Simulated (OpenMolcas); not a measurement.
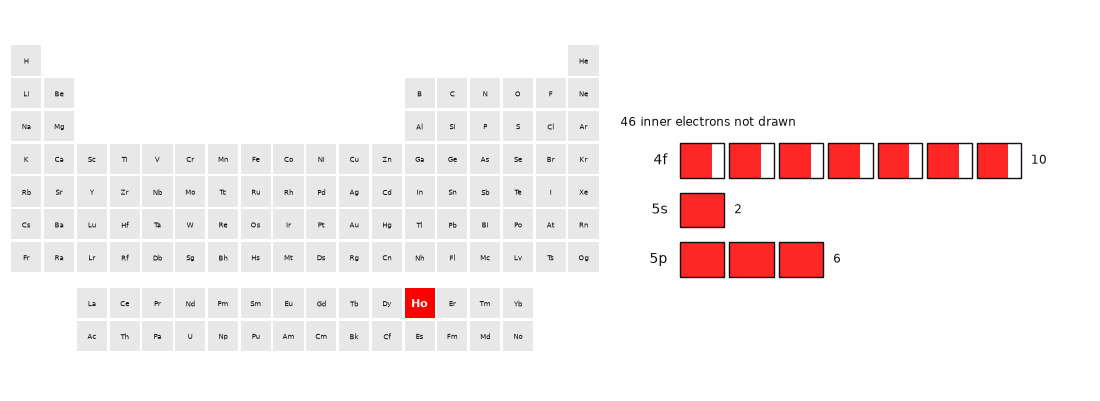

Left, the place of holmium in the periodic table; right, the outer shells of the leading configuration of the lowest level: a box for each of the 2l + 1 orbitals, shaded by the share of the shell that is filled, with the electron count at the right.

## Multiconfigurational calculation: Ho³⁺ (part 1 of 2)

Ho³⁺, among 8 point charges of −0.25 e at 2.25 Å, hexagonal bipyramid (D6h), whose field is part of the energies. Computed at this level: state-averaged CASSCF, active space 10 electrons in the shell 4f, basis ANO-RCC-VDZP, DKH2 scalar Hamiltonian, spin-orbit coupling by RASSI with atomic mean-field integrals (OpenMolcas).

**Input**
```
&GATEWAY
Coord
1

Ho 0.0 0.0 0.0
Basis=ANO-RCC-VDZP
Group=XYZ
NoMove
AngMom=0.0 0.0 0.0
AMFI
XField
4 Angstrom 0
2.250000 0.000000 0.000000 -0.250000
1.125000 1.948557 0.000000 -0.250000
1.125000 -1.948557 0.000000 -0.250000
0.000000 0.000000 2.250000 -0.250000
&SEWARD
&RASSCF
FileOrb=start.orb
Symmetry=1
Spin=5
nActEl=10 0 0
Inactive=15 12
Ras2=0 7
CIRoot=35 35 1
SDav=35
CIMx=300
Iter=120 100
PrWF=0.3
OrbListing=Nothing
MaxOrb=0
>>> COPY $Project.JobIph JOB001
&RASSCF
FileOrb=start.orb
Symmetry=1
Spin=3
nActEl=10 0 0
Inactive=15 12
Ras2=0 7
CIRoot=162 162 1
SDav=210
CIMx=300
Iter=120 100
PrWF=0.3
OrbListing=Nothing
MaxOrb=0
CIOnly
>>> COPY $Project.JobIph JOB002
&RASSCF
FileOrb=start.orb
Symmetry=1
Spin=1
nActEl=10 0 0
Inactive=15 12
Ras2=0 7
CIRoot=162 162 1
SDav=196
CIMx=300
Iter=120 100
PrWF=0.3
OrbListing=Nothing
MaxOrb=0
CIOnly
>>> COPY $Project.JobIph JOB003
&RASSI
NrOfJobIphs=3 30 106 31
1 2 3 4 5 6 7 8 9 10 11 12 13 14 15 16 17 18 19 20 21 22 23 24 25 26 27
28 29 30
1 2 3 4 5 6 7 8 9 10 11 12 13 14 15 16 17 18 19 20 21 22 23 24 25 26 27
28 29 30 31 32 33 34 35 36 37 38 39 40 41 42 43 44 45 46 47 48 49 50 51
52 53 54 55 56 57 58 59 60 61 62 63 64 65 66 67 68 69 70 71 72 73 74 75
76 77 78 79 80 81 82 83 84 85 86 87 88 89 90 91 92 93 94 95 96 97 98 99
100 101 102 103 104 105 106
1 2 3 4 5 6 7 8 9 10 11 12 13 14 15 16 17 18 19 20 21 22 23 24 25 26 27
28 29 30 31
IphNames
JOB001
JOB002
JOB003
EJob
SpinOrbit
DIPRint=1.0
SOCoupling=1000.0
Subsets=2
Property=9
'ANGMOM' 1 'ANGMOM' 2 'ANGMOM' 3 'MLTPL  1' 1 'MLTPL  1' 2 'MLTPL  1' 3
'AMFI' 1 'AMFI' 2 'AMFI' 3
SOProperty=3
'ANGMOM' 1 'ANGMOM' 2 'ANGMOM' 3
```

The file start.orb holds starting orbitals from an earlier step. A driver script formed the levels outside the program, from RASSI's spin-orbit matrix and the active-space energies, averaged over the components of each term or state.

Run as:
```bash
OMP_NUM_THREADS=1 MOLCAS_MEM=2252 MOLCAS_PROJECT=a pymolcas a.inp > a.log  # once for each step of the input, in one work folder
```

**Log (extracts)**
```
--- SEWARD ---
Basis set label: HO.ANO-RCC...7S6P4D2F1G.

      Electronic valence basis set:
      ------------------
      Associated Effective Charge  67.000000 au
      Associated Actual Charge     67.000000 au
      Nuclear Model: Point charge

      Shell  nPrim  nBasis  Cartesian Spherical Contaminant
         s      25       7        X
         p      22       6        X
         d      15       4                 X
         f      11       2                 X
         g       4       1                 X
                  Relativistic Douglas-Kroll-Hess integrals:
                    - DKH order of Hamiltonian: 2
                    - DKH order of Properties : 0
                  Atomic mean-field integrals
--- RASSCF ---
Wave function specifications:
      -----------------------------

      Number of closed shell electrons          54
      Number of electrons in active shells      10
      Max number of holes in RAS1 space          0
      Max nr of electrons in RAS3 space          0
      Number of inactive orbitals               27
      Number of active orbitals                  7
      Number of secondary orbitals              34
      Spin quantum number                      2.0
      State symmetry                             1
Orbital specifications:
      -----------------------

      Symmetry species                           1   2
                                                ag  au
      Frozen orbitals                            0   0
      Inactive orbitals                         15  12
      Active orbitals                            0   7
      RAS1 orbitals                              0   0
      RAS2 orbitals                              0   7
      RAS3 orbitals                              0   0
      Secondary orbitals                        21  13
      Deleted orbitals                           0   0
      Number of basis functions                 36  32
      Number of CSFs                            35
      Number of root(s) required                35
      Iter CI   SX   CI       RASSCF       Energy    max ROT     max BLB   max BLB  Level Ln srch  Step   QN
          iter iter root      energy       change     param      element    value   shift minimum  type update
 Nr of preliminary CI iterations:   1
      Total energies have been shifted. Add               -12000.00 au
        1   1    7    0  -604.75034007    0.00E+00  -6.73E-02   19  32 2  3.17E-01*  0.00   0.00    SX    NO
        2   1    8    0  -604.79248621   -4.21E-02*  7.22E-02   18  31 2 -3.02E-01*  0.00   0.00    SX    NO
        3   1    7    0  -604.78258681    9.90E-03* -7.08E-02   16  29 2  3.27E-01*  0.00   0.00    SX    NO
        4   1    8    0  -604.79269220   -1.01E-02*  7.13E-02   18  31 2 -2.98E-01*  0.00   0.00    SX    NO
        5   1    7    0  -604.78166306    1.10E-02* -2.22E-02   18  31 2  3.30E-01*  0.00   0.49    LS   YES
        6   1    7    0  -604.87680348   -9.51E-02* -2.55E-02   18  31 2  1.27E-01*  0.00   1.64    SX   YES
        7   1    7    0  -604.88328340   -6.48E-03*  2.08E-02   18  31 2 -9.66E-02*  0.00   0.56    SX   YES
        8   1    7    0  -604.88570044   -2.42E-03* -1.84E-02   18  31 2  8.63E-02*  0.00   0.53    SX   YES
        9   1    7    0  -604.88744597   -1.75E-03*  1.66E-02   18  31 2 -7.49E-02*  0.00   0.53    SX   YES
       10   1    7    0  -604.88828366   -8.38E-04* -1.54E-02   18  31 2  7.05E-02*  0.00   0.52    SX   YES
        ...
       26   1    7    0  -604.89118987    6.03E-06*  7.58E-03   18  31 2  4.71E-02*  0.00   0.50    SX   YES
       27   1    7    0  -604.89313925   -1.95E-03*  2.23E-03   18  31 2 -1.95E-02*  0.00   0.70    QN   YES
       28   1    4    0  -604.89355187   -4.13E-04* -1.10E-05   12  25 2  7.27E-05   0.00   1.00    QN   YES
       29   1    3    0  -604.89355187   -4.49E-09  -1.36E-06   12  25 2  6.95E-06   0.00   1.12    QN   YES
      Convergence after 29 iterations
       30   1    3    0  -604.89355187   -7.09E-11  -1.36E-06   15  28 2  1.62E-07   0.00   1.12    QN   YES
      Natural orbitals and occupation numbers for root  1
      sym 2:   1.322616   1.664834   1.165215   1.664834   1.165215   1.778602   1.238684
      Natural orbitals and occupation numbers for root  2
      sym 2:   1.195661   1.511294   1.028990   1.804257   1.550007   1.449685   1.460104
      Natural orbitals and occupation numbers for root  3
      sym 2:   1.313921   1.644043   1.622597   1.377377   1.042635   1.743818   1.255609
::    RASSCF root number  1 Total energy: -12604.97479742
::    RASSCF root number  2 Total energy: -12604.97476492
::    RASSCF root number  3 Total energy: -12604.97476492
::    RASSCF root number  4 Total energy: -12604.97467896
::    RASSCF root number  5 Total energy: -12604.97467896
::    RASSCF root number  6 Total energy: -12604.97460209
::    RASSCF root number  7 Total energy: -12604.97445406
::    RASSCF root number  8 Total energy: -12604.97438340
::    RASSCF root number  9 Total energy: -12604.97437992
::    RASSCF root number 10 Total energy: -12604.97437840
::    RASSCF root number 11 Total energy: -12604.97437840
::    RASSCF root number 12 Total energy: -12604.97431418
::    RASSCF root number 13 Total energy: -12604.97431418
::    RASSCF root number 14 Total energy: -12604.89401534
::    RASSCF root number 15 Total energy: -12604.89393437
::    RASSCF root number 16 Total energy: -12604.89355705
::    RASSCF root number 17 Total energy: -12604.89343642
::    RASSCF root number 18 Total energy: -12604.89343642
::    RASSCF root number 19 Total energy: -12604.89336893
::    RASSCF root number 20 Total energy: -12604.89335731
::    RASSCF root number 21 Total energy: -12604.89335731
::    RASSCF root number 22 Total energy: -12604.84758760
::    RASSCF root number 23 Total energy: -12604.84748376
::    RASSCF root number 24 Total energy: -12604.84739836
::    RASSCF root number 25 Total energy: -12604.84739836
::    RASSCF root number 26 Total energy: -12604.84714535
::    RASSCF root number 27 Total energy: -12604.84714535
::    RASSCF root number 28 Total energy: -12604.84714309
::    RASSCF root number 29 Total energy: -12604.84714309
::    RASSCF root number 30 Total energy: -12604.84703307
--- RASSCF ---
Wave function specifications:
      -----------------------------

      Number of closed shell electrons          54
      Number of electrons in active shells      10
      Max number of holes in RAS1 space          0
      Max nr of electrons in RAS3 space          0
      Number of inactive orbitals               27
      Number of active orbitals                  7
      Number of secondary orbitals              34
      Spin quantum number                      1.0
      State symmetry                             1
Orbital specifications:
      -----------------------

      Symmetry species                           1   2
                                                ag  au
      Frozen orbitals                            0   0
      Inactive orbitals                         15  12
      Active orbitals                            0   7
      RAS1 orbitals                              0   0
      RAS2 orbitals                              0   7
      RAS3 orbitals                              0   0
      Secondary orbitals                        21  13
      Deleted orbitals                           0   0
      Number of basis functions                 36  32
      Number of CSFs                           210
      Number of root(s) required               162
      Iter CI   SX   CI       RASSCF       Energy    max ROT     max BLB   max BLB  Level Ln srch  Step   QN
          iter iter root      energy       change     param      element    value   shift minimum  type update
 Nr of preliminary CI iterations:   1
        1   1    0    0-12604.78352475    0.00E+00   0.00E+00   14  27 2 -9.31E-03*  0.00   0.00    SX    NO
      Natural orbitals and occupation numbers for root  1
      sym 2:   1.395336   1.420588   1.466095   1.420593   1.466300   1.431571   1.399516
      Natural orbitals and occupation numbers for root  2
      sym 2:   1.395336   1.420590   1.466300   1.420592   1.466095   1.431571   1.399516
      Natural orbitals and occupation numbers for root  3
      sym 2:   1.397297   1.444824   1.405695   1.444824   1.416078   1.485588   1.405695
::    RASSCF root number  1 Total energy: -12604.87815171
::    RASSCF root number  2 Total energy: -12604.87815171
::    RASSCF root number  3 Total energy: -12604.87810297
::    RASSCF root number  4 Total energy: -12604.87810169
::    RASSCF root number  5 Total energy: -12604.87807820
::    RASSCF root number  6 Total energy: -12604.87807820
::    RASSCF root number  7 Total energy: -12604.87807068
::    RASSCF root number  8 Total energy: -12604.87807068
::    RASSCF root number  9 Total energy: -12604.87806910
::    RASSCF root number 10 Total energy: -12604.87806204
::    RASSCF root number 11 Total energy: -12604.87805888
::    RASSCF root number 12 Total energy: -12604.87805888
::    RASSCF root number 13 Total energy: -12604.87805220
::    RASSCF root number 14 Total energy: -12604.87805220
::    RASSCF root number 15 Total energy: -12604.87804939
::    RASSCF root number 16 Total energy: -12604.85146920
::    RASSCF root number 17 Total energy: -12604.85142350
::    RASSCF root number 18 Total energy: -12604.85142350
::    RASSCF root number 19 Total energy: -12604.85129464
::    RASSCF root number 20 Total energy: -12604.85129464
::    RASSCF root number 21 Total energy: -12604.85113754
::    RASSCF root number 22 Total energy: -12604.85109459
::    RASSCF root number 23 Total energy: -12604.85099014
::    RASSCF root number 24 Total energy: -12604.85099014
::    RASSCF root number 25 Total energy: -12604.85097364
::    RASSCF root number 26 Total energy: -12604.85097364
::    RASSCF root number 27 Total energy: -12604.84111257
::    RASSCF root number 28 Total energy: -12604.84108909
::    RASSCF root number 29 Total energy: -12604.84108909
::    RASSCF root number 30 Total energy: -12604.84102066
--- RASSCF ---
Wave function specifications:
      -----------------------------

      Number of closed shell electrons          54
      Number of electrons in active shells      10
      Max number of holes in RAS1 space          0
      Max nr of electrons in RAS3 space          0
      Number of inactive orbitals               27
      Number of active orbitals                  7
      Number of secondary orbitals              34
      Spin quantum number                      0.0
      State symmetry                             1
Orbital specifications:
      -----------------------

      Symmetry species                           1   2
                                                ag  au
      Frozen orbitals                            0   0
      Inactive orbitals                         15  12
      Active orbitals                            0   7
      RAS1 orbitals                              0   0
      RAS2 orbitals                              0   7
      RAS3 orbitals                              0   0
      Secondary orbitals                        21  13
      Deleted orbitals                           0   0
      Number of basis functions                 36  32
      Number of CSFs                           196
      Number of root(s) required               162
      Iter CI   SX   CI       RASSCF       Energy    max ROT     max BLB   max BLB  Level Ln srch  Step   QN
          iter iter root      energy       change     param      element    value   shift minimum  type update
 Nr of preliminary CI iterations:   1
        1   1    0    0-12604.70193315    0.00E+00   0.00E+00   14  27 2 -1.62E-02*  0.00   0.00    SX    NO
      Natural orbitals and occupation numbers for root  1
      sym 2:   1.224666   1.492185   1.356075   1.863109   1.356067   1.493703   1.214195
      Natural orbitals and occupation numbers for root  2
      sym 2:   1.224666   1.493703   1.356067   1.863109   1.356075   1.492185   1.214195
      Natural orbitals and occupation numbers for root  3
      sym 2:   1.305506   1.310193   1.819648   1.310087   1.815549   1.104887   1.334130
::    RASSCF root number  1 Total energy: -12604.81947184
::    RASSCF root number  2 Total energy: -12604.81947184
::    RASSCF root number  3 Total energy: -12604.81936857
::    RASSCF root number  4 Total energy: -12604.81936857
::    RASSCF root number  5 Total energy: -12604.81925895
::    RASSCF root number  6 Total energy: -12604.81925373
::    RASSCF root number  7 Total energy: -12604.81914689
::    RASSCF root number  8 Total energy: -12604.81914689
::    RASSCF root number  9 Total energy: -12604.81905348
::    RASSCF root number 10 Total energy: -12604.81905348
::    RASSCF root number 11 Total energy: -12604.81900576
::    RASSCF root number 12 Total energy: -12604.81890277
::    RASSCF root number 13 Total energy: -12604.81887715
::    RASSCF root number 14 Total energy: -12604.81887715
::    RASSCF root number 15 Total energy: -12604.81884761
::    RASSCF root number 16 Total energy: -12604.81884761
::    RASSCF root number 17 Total energy: -12604.81883693
::    RASSCF root number 18 Total energy: -12604.80163680
::    RASSCF root number 19 Total energy: -12604.80163680
::    RASSCF root number 20 Total energy: -12604.80143896
::    RASSCF root number 21 Total energy: -12604.80143896
::    RASSCF root number 22 Total energy: -12604.80141345
::    RASSCF root number 23 Total energy: -12604.78844457
::    RASSCF root number 24 Total energy: -12604.78830579
::    RASSCF root number 25 Total energy: -12604.78830579
::    RASSCF root number 26 Total energy: -12604.78796424
::    RASSCF root number 27 Total energy: -12604.78796424
::    RASSCF root number 28 Total energy: -12604.78773122
::    RASSCF root number 29 Total energy: -12604.78773122
::    RASSCF root number 30 Total energy: -12604.78767146
```

(Continued in part 2.) Outcome of the run: converged.

Cost: the OpenMolcas run behind this took 70 s of wall time on one thread of Arm Neoverse V1. The host was shared with other jobs, which can slow a run.
